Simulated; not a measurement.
# CaZn$_{2}$Sb$_{2}$: single-point calculation

- system: CaZn$_{2}$Sb$_{2}$ (5 atoms in the cell)
- method: DFT, r2SCAN, plane waves, PAW, no spin polarisation

The structure derives from an entry of the Crystallography Open Database. The geometry comes from this level: r2SCAN. It belongs to a series of runs on one base structure; here: volume +6%. Figures and captions count atoms from 1; the log counts them from 0 in places.

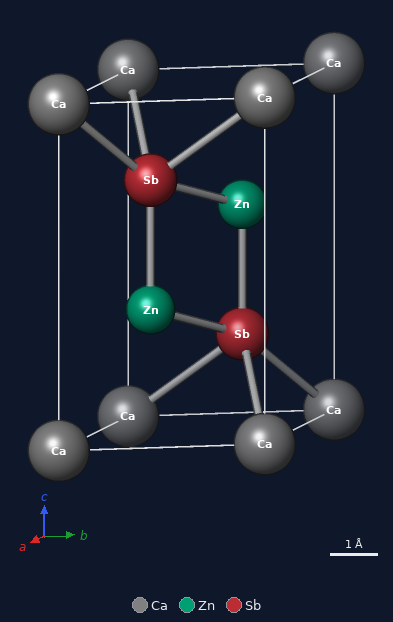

*The structure (ball-and-stick view of the cell of the calculation, seen slightly off an axis). An atom can appear more than once, as a periodic image.*

Near neighbours in the periodic cell (some may lie outside the picture): Ca has 6 Sb at 3.27 Å; Zn has 4 Sb at 2.74 to 2.84 Å; Sb has 3 Ca at 3.27 Å and 4 Zn at 2.74 to 2.84 Å.

## Input
```yaml
crystal:
  lattice:
    - [4.528106275, 0.0, 0.0]
    - [-2.2640531375, 3.9214550652, 0.0]
    - [0.0, 0.0, 7.6060102739]
  atoms:
    - { symbol: Ca, position: [0.0, 0.0, 0.0] }
    - { symbol: Zn, position: [0.3333333333, 0.6666666667, 0.6320852006] }
    - { symbol: Zn, position: [0.6666666667, 0.3333333333, 0.3679147994] }
    - { symbol: Sb, position: [0.3333333333, 0.6666666667, 0.2585634749] }
    - { symbol: Sb, position: [0.6666666667, 0.3333333333, 0.7414365251] }
kpoints:
  mp_grid: { grid: [6, 6, 4] }
hamiltonian:
  xc: r2scan
scf:
  occupations: { method: fermi_dirac, width: 0.02 }
  n_extra_bands: 5
output:
  forces: true
  stress: true
  eigenvalues: true
```

Command:
```bash
dft run input.yaml --threads 2 --pin off --max-ram 3686MiB --backend cpu --events-out ev --progress --plain --runs-dir out
```

## What the program printed
```
scf.n_extra_bands = 5 over 32 filled bands (N_el = 64.0): the run solves 37 bands
Engine: dft, aarch64-unknown-linux-gnu
Pseudopotentials: kind: paw
Pseudopotential: Ca, paw, valence charge 10, recommended cutoff 500 eV (meta_gga), Ca.paw
Pseudopotential: Zn, paw, valence charge 12, recommended cutoff 500 eV (meta_gga), Zn.paw
Pseudopotential: Sb, paw, valence charge 15, recommended cutoff 500 eV (meta_gga), Sb.paw
Functional definition: r2SCAN
  parameter k0 = 0.174
  parameter k1 = 0.065
  parameter a1 = 4.9479
  exchange = r2scan_x(k0 = k0, k1 = k1, a1 = a1)
  correlation = r2scan_c
Crystal: 5 atoms, lattice volume = 135.058 Å³
Basis set: ecut = 500 eV, 3381 PW (Γ), exchange–correlation on 144×144×240 points (64 copies of the dense FFT grid, shifted against one another)
Bands: 37, of which v1, the nominal top of the filled ones, is band 32 counted from 1 (31 counted from 0)
Symmetry: 12 space group operations
Space group: P-3m1 (ITA 164), of the structure as read, at distance tolerance 5.1e-5 Å
k-points: 24 of 144
Non-local potential: Ca, projectors of the file, l = 0: 3, l = 1: 2, l = 2: 2
Non-local potential: Zn, projectors of the file, l = 0: 2, l = 1: 2, l = 2: 3, l = 3: 1
Non-local potential: Sb, projectors of the file, l = 0: 2, l = 1: 2, l = 2: 2, l = 3: 2
PAW form: soft (Blöchl's): semilocal exchange-correlation on the pseudo side does not see the compensation charge
PAW frozen core: Ca, regenerated for the run's functional (the file was generated under x = pbe(κ = 0.804, μ = 0.2195149727645171), c = pbe(β = 0.06672455060314922))
PAW frozen core: Zn, regenerated for the run's functional (the file was generated under x = pbe(κ = 0.804, μ = 0.2195149727645171), c = pbe(β = 0.06672455060314922))
PAW frozen core: Sb, regenerated for the run's functional (the file was generated under x = pbe(κ = 0.804, μ = 0.2195149727645171), c = pbe(β = 0.06672455060314922))
PAW one-centre angular grid: Ca, 302 points (default); XC on 160 Gauss nodes
PAW one-centre angular grid: Zn, 590 points (default); XC on 261 of its mesh's 2673 points in the sphere
PAW one-centre angular grid: Sb, 590 points (default); XC on 160 Gauss nodes
Initial density: superposition of atomic densities (neutral atoms: chi_scale 0, normalization atom), corrected by the library's trained network
Initial wavefunctions: pseudopotential atomic-orbital guess
Functional: x = r2scan, c = r2scan; τ floored in thin density (d = 2e-4 eV/Å³)
SCF iter   1: F=—  HF=-21473.986405 eV  |F-HF|=—  |Δ(HF+E_count)|=         —  Δρ=1.21e-2  dr2=1.17e-1  dr2_τ=7.73e-3  ethr=1.77e-3  ⟨swp⟩=10.3  Hψ=4445  notcnv=0
preconditioner: auto → LDOS  [insulator: Δε(μ)=0.106 eV  Ē_g=8.959 eV  σ=0.020 eV  W_gap=0.56  n_scr=34 (ndim 8)  ℏωp=19.2 eV  f_vac=0.031  D(μ)=0.85/eV (n_scr^D=2)  ε∞_Penn≈5.6  β→1.0]
SCF iter   2: F=—  HF=-21474.149992 eV  |F-HF|=—  |Δ(HF+E_count)|=   1.64e-1  Δρ=1.64e-2  dr2=3.18e-1  dr2_τ=3.14e-3  ethr=1.83e-4  ⟨swp⟩=4.2  Hψ=2108  notcnv=0  defer=20  recentre
preconditioner: auto → Resta (q_TF=auto, 2.409 Å⁻¹)  ε∞=6.5  [insulator: Δε(μ)=0.124 eV  Ē_g=8.195 eV  σ=0.020 eV  W_gap=0.91  n_scr=34 (ndim 8)  ℏωp=19.2 eV  f_vac=0.028  D(μ)=0.12/eV (n_scr^D=0)  ε∞_Penn≈6.5  β→0.5]
SCF iter   3: F=—  HF=-21474.009472 eV  |F-HF|=—  |Δ(HF+E_count)|=   1.41e-1  Δρ=2.97e-3  dr2=6.35e-3  dr2_τ=6.96e-5  ethr=1.83e-4  ⟨swp⟩=3.8  Hψ=1807  notcnv=0  defer=19
SCF iter   4: F=—  HF=-21474.009964 eV  |F-HF|=—  |Δ(HF+E_count)|=   4.92e-4  Δρ=5.24e-4  dr2=4.55e-4  dr2_τ=1.82e-5  ethr=9.92e-6  ⟨swp⟩=2.9  Hψ=1509  notcnv=0  defer=19
SCF iter   5: F=—  HF=-21474.009933 eV  |F-HF|=—  |Δ(HF+E_count)|=   3.11e-5  Δρ=1.57e-4  dr2=5.04e-5  dr2_τ=5.30e-7  ethr=7.11e-7  ⟨swp⟩=2.0  Hψ=1331  notcnv=0  defer=19
SCF iter   6: F=—  HF=-21474.009900 eV  |F-HF|=—  |Δ(HF+E_count)|=   3.29e-5  Δρ=3.85e-5  dr2=3.72e-6  dr2_τ=5.70e-8  ethr=7.87e-8  ⟨swp⟩=2.0  Hψ=1305  notcnv=0  defer=19
SCF iter   7: F=—  HF=-21474.009902 eV  |F-HF|=—  |Δ(HF+E_count)|=   1.60e-6  Δρ=1.21e-5  dr2=2.88e-7  dr2_τ=5.95e-9  ethr=5.81e-9  ⟨swp⟩=2.0  Hψ=1303  notcnv=0  defer=19
SCF iter   8: F=-21474.009902 eV  HF=-21474.009902 eV  |F-HF|=1.49e-9  |Δ(HF+E_count)|=   1.21e-7  Δρ=3.19e-6  dr2=1.53e-8  dr2_τ=3.72e-10  ethr=1.56e-10  ⟨swp⟩=10.8  Hψ=4238  notcnv=0
SCF 1 converged in 8 iterations: F = -21474.009902 eV  dr2 = 1.53e-8
  greatest PAW one-centre occupation: 0.994 electrons in one spin orbital (limit 2), on the Ca atom at site 0 (counted from 0), in its partial waves of l = 0
```

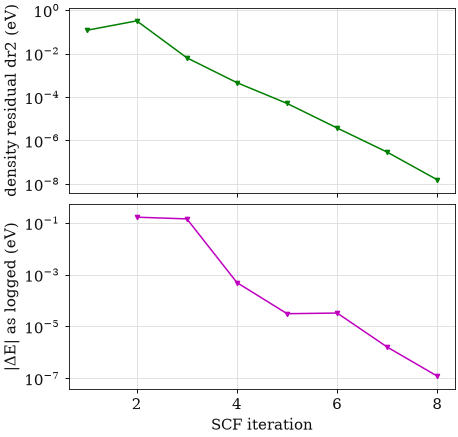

*Convergence of the self-consistent field: density residual dr2 and size of the energy change against the SCF iteration.*

The residual comes down, with one marked jump up, by a factor of about 2.5, at step 2.

```
SCF converged after 8 iterations
Free energy (F): -21474.009902 eV
Harris-Foulkes:  -21474.009902 eV  (|F-HF|=1.49e-9)
Internal energy: -21474.009183 eV  (E = F + TS)
E sigma→0 (E₀):  -21474.009543 eV
Entropy (-TS):   -0.000719 eV (-0.144 meV/atom)
Fermi energy:    8.112986 eV
--- Per-component energies (eV) ---
  E_band       = -523.490906
  E_kinetic    = 949.636377
  E_local      = -8062.026402  (includes V_loc(G=0)·N_el)
  E_nonlocal   = 2025.722891
  E_hartree    = 3468.576444
  E_xc         = -637.528452
  E_vxc        = -504.050059  (∫ρ·V_xc dr)
  E_paw        = -13770.503049  (= ΣΔE_a)
  E_vpaw       = -1901.208820  (= ΣTr[D̂ρ^β])
  E_aug_tail   = -0.000106  (compensation charges beyond the density's cutoff)
  E_vtau       = 31.282400  (kinetic-family band-sum trace: ∫τ·v_τ [+ j·A + Jᵃ·Aᵃ] dr)
  E_ewald      = -5448.313057
  E_core_change = 0.426171  (= ΣΔE_core)
  E_smearing   = -0.000719  (= −TS)
  E_closure    = -0.000000  (closes the sum)
  Σ components = -21474.009902   (vs F -21474.009902, Δ=0.00e0)
--- Forces (eV/Å), atoms counted from 1 ---
  atom   1  Ca     0.00000000     0.00000000     0.00000000
  atom   2  Zn     0.00000000    -0.00000000     0.00255852
  atom   3  Zn    -0.00000000     0.00000000    -0.00255852
  atom   4  Sb     0.00000000    -0.00000000     0.16075709
  atom   5  Sb     0.00000000     0.00000000    -0.16075709
  max |Σ_I F_I| component: 1.85e-17 eV/Å
--- Stress (GPa, compression-positive) ---
       -2.791534       0.000000       0.000000
        0.000000      -2.791534      -0.000000
        0.000000      -0.000000      -2.654632
  P = ⅓ Tr σ = -2.7459 GPa (-27.459 kbar)
--- Band table (eV; the first three rows and the last of 24) ---
  k-point 0: bands = ["-35.5268", "-21.1620", "-21.1620", "-21.1618", "-21.1618", "-21.1406", "-21.1400", "-21.1342", "-21.1342", "-21.1331", "-21.1331", "-15.6645", "-15.6262", "-15.6262", "-2.9777", "-1.9189", "0.2859", "0.2859", "0.3281", "0.3281", "0.4382", "0.4382", "0.5004", "0.5355", "0.5760", "0.5760", "2.9571", "6.7739", "6.7739", "7.9851", "8.0928", "8.0928", "8.1344", "9.5828", "10.0991", "10.4369", "10.4369"]
  k-point 1: bands = ["-35.5269", "-21.1625", "-21.1625", "-21.1612", "-21.1612", "-21.1405", "-21.1401", "-21.1341", "-21.1341", "-21.1333", "-21.1333", "-15.6645", "-15.6262", "-15.6262", "-2.8823", "-2.0672", "0.2844", "0.2844", "0.3287", "0.3287", "0.4395", "0.4395", "0.4489", "0.5084", "0.5754", "0.5754", "3.4475", "6.8442", "6.9104", "6.9104", "7.8057", "7.8057", "8.1501", "9.9111", "10.5176", "10.5176", "10.7940"]
  k-point 2: bands = ["-35.5269", "-21.1628", "-21.1628", "-21.1610", "-21.1610", "-21.1403", "-21.1403", "-21.1338", "-21.1338", "-21.1336", "-21.1336", "-15.6646", "-15.6262", "-15.6262", "-2.7369", "-2.2643", "0.2829", "0.2829", "0.3293", "0.3293", "0.3900", "0.4407", "0.4407", "0.5062", "0.5748", "0.5748", "4.1696", "5.7891", "7.2459", "7.2459", "7.3454", "7.3454", "8.2049", "9.8156", "10.4789", "10.4789", "11.3420"]
  k-point 23: bands = ["-35.5256", "-21.1616", "-21.1610", "-21.1610", "-21.1595", "-21.1386", "-21.1386", "-21.1340", "-21.1336", "-21.1336", "-21.1331", "-15.6553", "-15.6458", "-15.6458", "-1.6343", "-1.6343", "0.3629", "0.3980", "0.3988", "0.3988", "0.4112", "0.4588", "0.4588", "0.5336", "0.7713", "0.7713", "2.8692", "2.8692", "4.4170", "5.0744", "6.3294", "6.3294", "9.6326", "9.6326", "11.3182", "11.8069", "11.8069"]
```

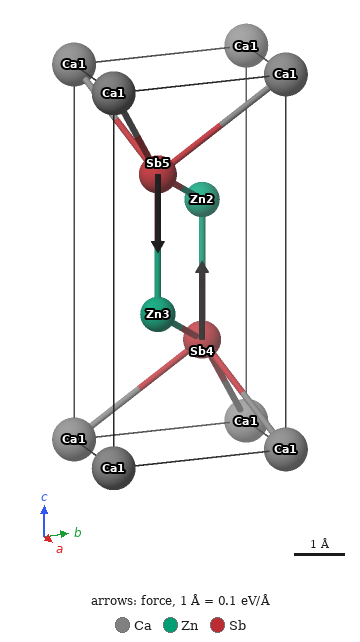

*Forces on the atoms as black arrows (ball-and-stick view of the cell of the calculation, seen slightly off an axis; atoms are numbered from 1 in the order of the input); the smallest are left out.*

The largest act on Sb4, Sb5 (0.16 eV/Å). The geometry is not a stationary point of this energy.

## Key numbers

```csv
quantity,value
outcome,converged
space group (tolerance 0.01 Å),P-3m1 (164)
electrons treated,64
free energy,−21474.0099 eV
Fermi energy,8.113 eV
band gap,0.04 eV
pressure,−2.75 GPa
largest force (length of the vector),0.161 eV/Å
hardware,"2 threads of Arm Neoverse V1, 24 GiB of memory available, shared host"
wall time,11 s (CPU time 21 s)
peak memory,0.79 GiB
```
